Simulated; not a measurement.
# GeO (quintet): one geometry, many settings

What do other methods and options give for GeO (quintet) at this geometry, and how long do they take?

The runs use an electronic-structure code, Gaussian basis; the settings change from run to run.

15 further runs of the same task are left out: 4 that didn't finish, 11 set aside as unsound or not needed.

## (1) What is computed

The geometry is a PBE0/def2-TZVP stationary point (not a proven minimum) of the parent state, kept for this charge and spin. No spin-orbit coupling is included. The filled d shell of Ge may be among the frozen orbitals whatever the setting's name suggests; the logs give the count.

2 atoms, charge 0, spin multiplicity 5.

Atoms are counted from 1 here; the program's logs count them from 0.

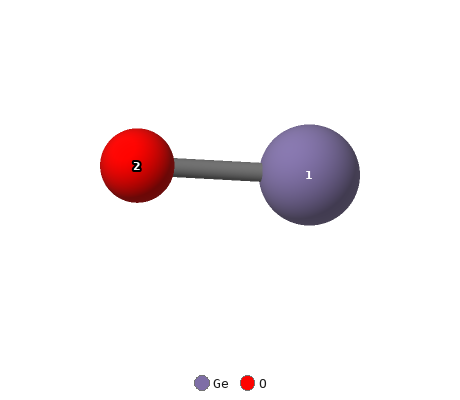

The geometry (germanium purple, oxygen red); atoms are numbered from 1 in the order of the file.

## (2) MP2 on ROHF/6-31G

in.yaml

```yaml
crystal:
  periodic: [false, false, false]
  atoms:
    - {symbol: Ge, position_ang: [0.000000, 0.000000, 0.000000]}
    - {symbol: O, position_ang: [0.000000, 0.000000, 1.850446]}
basis:
  gaussian: {orbitals: 6-31G}
magnetization: {spin_polarized: false, initial_magnetization: 4}
correlation: {method: mp2, electrons: outside_noble_gas}
scf: {lower_state_search: off}
output: {forces: true}
```

Launch:

```console
$ dft run in.yaml --threads 1 --pin off --events-out ev --progress --plain --max-ram 2393MiB
```

Standard output:

```text
Functional definition: HF
  name "HF"
  cite "Fock, Z. Phys. 61, 126 (1930) doi:10.1007/BF01340294"
  parent pbe
  exchange = exact_x
  correlation = 0
these checks for a lower state are left out or cut short: starts, cluster_reference, orbital_swaps, neighbouring_geometries, increment
328 factors; integrals over basis functions are off by at most 5.9e-4 eV
mean field evaluation 1: about -58495.8330 eV, gradient 8.5e0 eV
mean field evaluation 2: about -58495.8364 eV, gradient 8.5e0 eV
mean field evaluation 4: about -58496.5792 eV, gradient 1.5e0 eV
mean field evaluation 8: about -58496.5988 eV, gradient 5.6e-1 eV
mean field evaluation 16: about -58496.6262 eV, gradient 1.8e-5 eV
mean field -58496.62618969 eV, -2149.7113620338 hartree, gradient 1.9e-6 eV, S^2 6.000000; 0 other end points of the search recorded, 0 dependent functions left out
15 core orbitals not correlated: weight in the atoms' cores, before any rotation towards them, 0.985 or more for the frozen orbitals, at most 0.013 for the correlated occupied ones
reference -58496.62618969 eV, -2149.7113620338 hartree; 7, 3 occupied and 16, 20 virtual orbitals, 328 factors
second order -2.87446546 eV of doubles, -0.09024029 eV of singles
the calculation of the forces begins
Total energy: -58499.59089544 eV, -2149.8203129607 hartree
Atom 0 at     0.000000     0.000000     0.000000 Å, force    -0.000000     0.000000    -2.825138 eV/Å
Atom 1 at     0.000000     0.000000     1.850446 Å, force     0.000000    -0.000000     2.825138 eV/Å
Dipole moment:    -0.000000    -0.000000    -0.349301 e Å
Checks for a lower state left out: starts, cluster_reference, orbital_swaps, neighbouring_geometries, increment
```

Run time: 0.66 s. Hardware: 1 thread of Arm Neoverse V1, shared host.

## (3) CCSD(T) on ROHF/STO-3G

in.yaml

```yaml
crystal:
  periodic: [false, false, false]
  atoms:
    - {symbol: Ge, position_ang: [0.000000, 0.000000, 0.000000]}
    - {symbol: O, position_ang: [0.000000, 0.000000, 1.850446]}
basis:
  gaussian: {orbitals: STO-3G}
magnetization: {spin_polarized: false, initial_magnetization: 4}
correlation: {method: ccsd_t, electrons: all}
```

Launched as before.

Standard output, cut to the lines that bear on the results:

```text
Functional definition: HF
  name "HF"
  cite "Fock, Z. Phys. 61, 126 (1930) doi:10.1007/BF01340294"
  parent pbe
[...]
245 factors; integrals over basis functions are off by at most 2.6e-5 eV
[...]
mean field -57835.64302367 eV, -2125.4206787131 hartree, gradient 2.7e-6 eV, S^2 6.000000; 8 other end points of the search recorded, 0 dependent functions left out
[...]
determinant -57835.64302367 eV, -2125.4206787131 hartree, with singles and doubles -57836.76209384 eV, -2125.4618037831 hartree
determinant -57835.20573768 eV, -2125.4046087493 hartree, with singles and doubles -57835.72213410 eV, -2125.4235859678 hartree
reference -57835.64302367 eV, -2125.4206787131 hartree; 22, 18 occupied and 1, 5 virtual orbitals, 245 factors
second order -0.66788023 eV of doubles, -0.05808349 eV of singles
cycle   1  -1.11938760 eV  change   -3.2e-4 eV  update   1.3e-3
[...]
cycle   7  -1.12045611 eV  change    9.1e-6 eV  update   1.3e-5
perturbative correction -0.01849948 eV, -0.0006798435 hartree
Total energy: -57836.78197926 eV, -2125.4625345590 hartree
```

Wall time 1.3 s (1 thread of Arm Neoverse V1, shared host).

From the report: correlation -1.1390 eV; T1 0.012; largest double amplitude 0.14.

## (4) CCSD(T) on ROHF/aug-cc-pVDZ

in.yaml

```yaml
crystal:
  periodic: [false, false, false]
  atoms:
    - {symbol: Ge, position_ang: [0.000000, 0.000000, 0.000000]}
    - {symbol: O, position_ang: [0.000000, 0.000000, 1.850446]}
basis:
  gaussian: {orbitals: aug-cc-pVDZ}
magnetization: {spin_polarized: false, initial_magnetization: 4}
correlation: {method: ccsd_t, electrons: outside_noble_gas, diis_vectors: 2}
accuracy: high
scf: {lower_state_search: full}
output: {forces: true}
```

Launched as before.

Standard output, cut to the lines that bear on the results:

```text
Functional definition: HF
  name "HF"
  cite "Fock, Z. Phys. 61, 126 (1930) doi:10.1007/BF01340294"
  parent pbe
[...]
1039 factors; integrals over basis functions are off by at most 4.4e-9 eV
[...]
mean field -58505.65340101 eV, -2150.0431059308 hartree, gradient 1.4e-8 eV, S^2 6.000000; 16 other end points of the search recorded, 0 dependent functions left out
determinant -58505.65340101 eV, -2150.0431059308 hartree, with singles and doubles -58511.53449982 eV, -2150.2592323258 hartree
determinant -58504.84509819 eV, -2150.0134013500 hartree, with singles and doubles -58510.24076561 eV, -2150.2116884707 hartree
determinant -58502.77895311 eV, -2149.9374719188 hartree, with singles and doubles -58508.42578457 eV, -2150.1449891477 hartree
determinant -58502.71093944 eV, -2149.9349724627 hartree, with singles and doubles -58508.79254621 eV, -2150.1584673891 hartree
[...]
determinant -58502.28459981 eV, -2149.9193047703 hartree, with singles and doubles -58507.86553342 eV, -2150.1244002976 hartree
15 core orbitals not correlated: weight in the atoms' cores, before any rotation towards them, 0.993 or more for the frozen orbitals, at most 0.007 for the correlated occupied ones
reference -58505.65340101 eV, -2150.0431059308 hartree; 7, 3 occupied and 37, 41 virtual orbitals, 1039 factors
second order -5.20770917 eV of doubles, -0.13027881 eV of singles
cycle   1  -5.88411188 eV  change   -1.8e-1 eV  update   2.0e-2
[...]
cycle  33  -5.90977953 eV  change   4.0e-10 eV  update   1.1e-9
perturbative correction -0.18778319 eV, -0.0069009050 hartree
[...]
Total energy: -58511.75096373 eV, -2150.2671872277 hartree
Atom 0 at     0.000000     0.000000     0.000000 Å, force    -0.000000    -0.000000    -1.983318 eV/Å
Atom 1 at     0.000000     0.000000     1.850446 Å, force     0.000000     0.000000     1.983318 eV/Å
Dipole moment:     0.000000     0.000000    -0.160072 e Å
```

Run time: 26 s. Hardware: 1 thread of Arm Neoverse V1, shared host; peak memory 0.3 GiB.

From the report: correlation -6.0976 eV; T1 0.038; largest double amplitude 0.05.

## (5) CISD/cc-pVTZ

in.yaml

```yaml
crystal:
  periodic: [false, false, false]
  atoms:
    - {symbol: Ge, position_ang: [0.000000, 0.000000, 0.000000]}
    - {symbol: O, position_ang: [0.000000, 0.000000, 1.850446]}
basis:
  gaussian: {orbitals: cc-pVTZ, point_charges: [{charge: 1.00, position_ang: [4.524, 0.754, 0.272]}]}
magnetization: {spin_polarized: false, initial_magnetization: 4}
correlation: {active_space: {ras: {orbitals: [3, 4, 51], electrons: 10, max_holes: 2, max_particles: 2}, fixed_orbitals: true}}
```

Same command.

Standard output:

```text
Functional definition: HF
  name "HF"
  cite "Fock, Z. Phys. 61, 126 (1930) doi:10.1007/BF01340294"
  parent pbe
  exchange = exact_x
  correlation = 0
468 factors; integrals over basis functions are off by at most 1.3e-3 eV
mean field evaluation 1: about -58507.1169 eV, gradient 1.0e1 eV
mean field evaluation 2: about -58507.1208 eV, gradient 1.0e1 eV
mean field evaluation 4: about -58507.9599 eV, gradient 1.6e0 eV
mean field evaluation 8: about -58508.0668 eV, gradient 4.7e-1 eV
mean field evaluation 16: about -58508.0805 eV, gradient 5.1e-6 eV
mean field evaluation 32: about -58508.0803 eV, gradient 1.1e-1 eV
mean field evaluation 64: about -58508.0717 eV, gradient 4.3e-1 eV
mean field -58508.08048598 eV, -2150.1322996583 hartree, gradient 5.1e-6 eV, S^2 6.000000; 8 other end points of the search recorded, 0 dependent functions left out
reference -58508.08048598 eV, -2150.1322996583 hartree; 22, 18 occupied and 51, 55 virtual orbitals, 468 factors
state -58514.81943246 eV, -2150.3799513737 hartree
Total energy: -58514.81943246 eV, -2150.3799513737 hartree
```

It took 29 s on 1 thread of Arm Neoverse V1, shared host; peak memory 0.26 GiB.

From the report: 632,278 determinants.

## (6) BCCD on ROHF/cc-pVDZ

in.yaml

```yaml
crystal:
  periodic: [false, false, false]
  atoms:
    - {symbol: Ge, position_ang: [0.000000, 0.000000, 0.000000]}
    - {symbol: O, position_ang: [0.000000, 0.000000, 1.850446]}
basis:
  gaussian: {orbitals: cc-pVDZ}
magnetization: {spin_polarized: false, initial_magnetization: 4}
hamiltonian: {pseudopotentials: {relativity: none}}
correlation: {method: bccd, electrons: valence}
scf: {omitted_lower_state_checks: [cluster_reference]}
output: {forces: true}
```

The command is unchanged.

Standard output, cut to the lines that bear on the results:

```text
Functional definition: HF
  name "HF"
  cite "Fock, Z. Phys. 61, 126 (1930) doi:10.1007/BF01340294"
  parent pbe
[...]
458 factors; integrals over basis functions are off by at most 6.7e-4 eV
[...]
mean field -58505.33650015 eV, -2150.0314600390 hartree, gradient 4.6e-6 eV, S^2 6.000000; 11 other end points of the search recorded, 0 dependent functions left out
10 core orbitals not correlated: weight in the atoms' cores, before any rotation towards them, 1.000 or more for the frozen orbitals, at most 0.000 for the correlated occupied ones
reference -58505.33650015 eV, -2150.0314600390 hartree; 12, 8 occupied and 19, 23 virtual orbitals, 458 factors
second order -5.27002785 eV of doubles, -0.15338565 eV of singles
cycle   1  -5.73818355 eV  change   -3.1e-1 eV  update   7.8e-2
[...]
cycle  15  -6.00573794 eV  change    2.4e-6 eV  update   1.3e-6
[...]
Total energy: -58511.34223808 eV, -2150.2521668373 hartree
Atom 0 at     0.000000     0.000000     0.000000 Å, force     0.000000     0.000000    -2.181041 eV/Å
Atom 1 at     0.000000     0.000000     1.850446 Å, force    -0.000000    -0.000000     2.181041 eV/Å
Dipole moment:    -0.000000     0.000000    -0.176356 e Å
Checks for a lower state left out: cluster_reference
```

It took 5.5 s on 1 thread of Arm Neoverse V1, shared host.

From the report: correlation -6.0057 eV; largest double amplitude 0.07.

## (7) CISD/cc-pVTZ

in.yaml

```yaml
crystal:
  periodic: [false, false, false]
  atoms:
    - {symbol: Ge, position_ang: [0.000000, 0.000000, 0.000000]}
    - {symbol: O, position_ang: [0.000000, 0.000000, 1.850446]}
basis:
  gaussian: {orbitals: cc-pVTZ}
magnetization: {spin_polarized: false, initial_magnetization: 4}
hamiltonian: {pseudopotentials: {relativity: scalar}}
correlation: {active_space: {ras: {orbitals: [3, 4, 51], electrons: 10, max_holes: 2, max_particles: 2}, fixed_orbitals: true}}
```

The command is unchanged.

Standard output:

```text
Functional definition: HF
  name "HF"
  cite "Fock, Z. Phys. 61, 126 (1930) doi:10.1007/BF01340294"
  parent pbe
  exchange = exact_x
  correlation = 0
471 factors; integrals over basis functions are off by at most 1.3e-3 eV
mean field evaluation 1: about -58974.4846 eV, gradient 9.9e0 eV
mean field evaluation 2: about -58974.4927 eV, gradient 9.9e0 eV
mean field evaluation 4: about -58975.3132 eV, gradient 1.6e0 eV
mean field evaluation 8: about -58975.3888 eV, gradient 6.5e-1 eV
mean field evaluation 16: about -58971.2344 eV, gradient 3.2e1 eV
mean field evaluation 32: about -58972.1409 eV, gradient 1.5e-6 eV
mean field evaluation 64: about -58974.9693 eV, gradient 8.6e-1 eV
mean field evaluation 96: about -58974.8732 eV, gradient 8.0e-1 eV
mean field -58975.42390353 eV, -2167.3068534767 hartree, gradient 3.3e-6 eV, S^2 6.000000; 11 other end points of the search recorded, 0 dependent functions left out
reference -58975.42390353 eV, -2167.3068534767 hartree; 22, 18 occupied and 51, 55 virtual orbitals, 471 factors
state -58982.17641955 eV, -2167.5550038634 hartree
Total energy: -58982.17641955 eV, -2167.5550038634 hartree
Relativity: scalar
```

Wall time 24 s (1 thread of Arm Neoverse V1, shared host).

From the report: 158,998 determinants.

## (8) The runs in one table

| level | correlated | functions | energy (eV) | time |
| --- | --- | --- | --- | --- |
| MP2 on ROHF/6-31G | outside noble gas | 38 | -58499.5909 | 0.66 s |
| CCSD(T) on ROHF/STO-3G | all | 23 | -57836.7820 | 1.3 s |
| CCSD(T) on ROHF/aug-cc-pVDZ | outside noble gas | 59 | -58511.7510 | 26 s |
| CISD/cc-pVTZ (beside a point charge) | outside noble gas | 73 | -58514.8194 | 29 s |
| BCCD on ROHF/cc-pVDZ | valence | 41 | -58511.3422 | 5.5 s |
| CISD/cc-pVTZ (relativity set) | outside noble gas | 73 | -58982.1764 | 24 s |

## (9) Results

| quantity | value |
| --- | --- |
| runs | 6 |
| quickest | MP2 on ROHF/6-31G, 0.66 s |
| slowest | CISD/cc-pVTZ (beside a point charge), 29 s |

What this shows: Total energies in different bases, with other cores or another treatment of relativity can't be set against each other. CISD/cc-pVTZ (beside a point charge) took 43 times as long as MP2 on ROHF/6-31G; the jobs differ in more than the method.
